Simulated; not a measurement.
# Real and imaginary parts of ε for AgCl

AgCl, cubic, space group Fm3̄m (No. 225), a = 5.545 Å. The program computed the response with PBEsol and spin–orbit coupling, for independent particles, on a mesh of 10 × 10 × 10 k-points with the bands interpolated in between, with Gaussian lines of 0.17 eV full width.

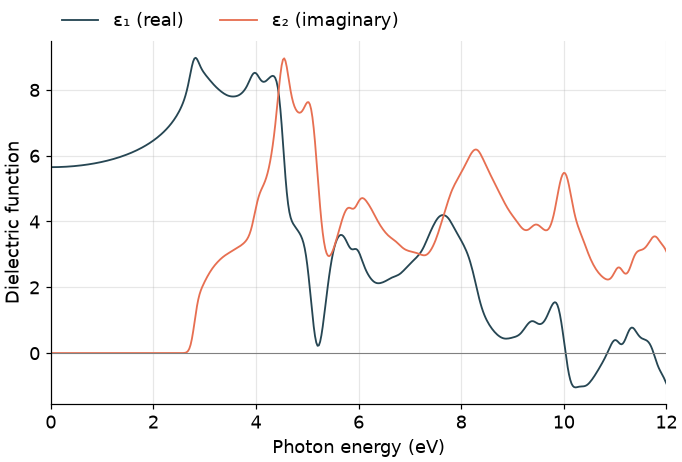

With the ions held still, the dielectric constant at zero frequency is 5.65; its root, 2.38, is the refractive index between the lattice vibrations and the gap. ε₂ is largest at 4.5 eV, where it reaches 8.96, with further clear peaks at 6.1, 8.3 and 10.0 eV. ε₁ first turns negative at 10.0 eV. The smallest vertical gap is 2.82 eV; what little ε₂ shows below it comes from the line width.

Excitons are missing, so measured absorption is stronger near its onset. Local fields are left out too. The smallest gap of all, 0.69 eV, is indirect; the weak absorption that sets in there needs phonons and is missing here. PBEsol as a rule gives too small gaps, so direct absorption probably starts at a higher energy in the real crystal.

The run (SCF, optical response and bands, PBEsol, spin-orbit, AgCl, 2 atoms, k-mesh 7×7×7, cutoff 420 eV, dense mesh 10×10×10) took 53 s on 4 threads of Arm Neoverse V2, shared host.
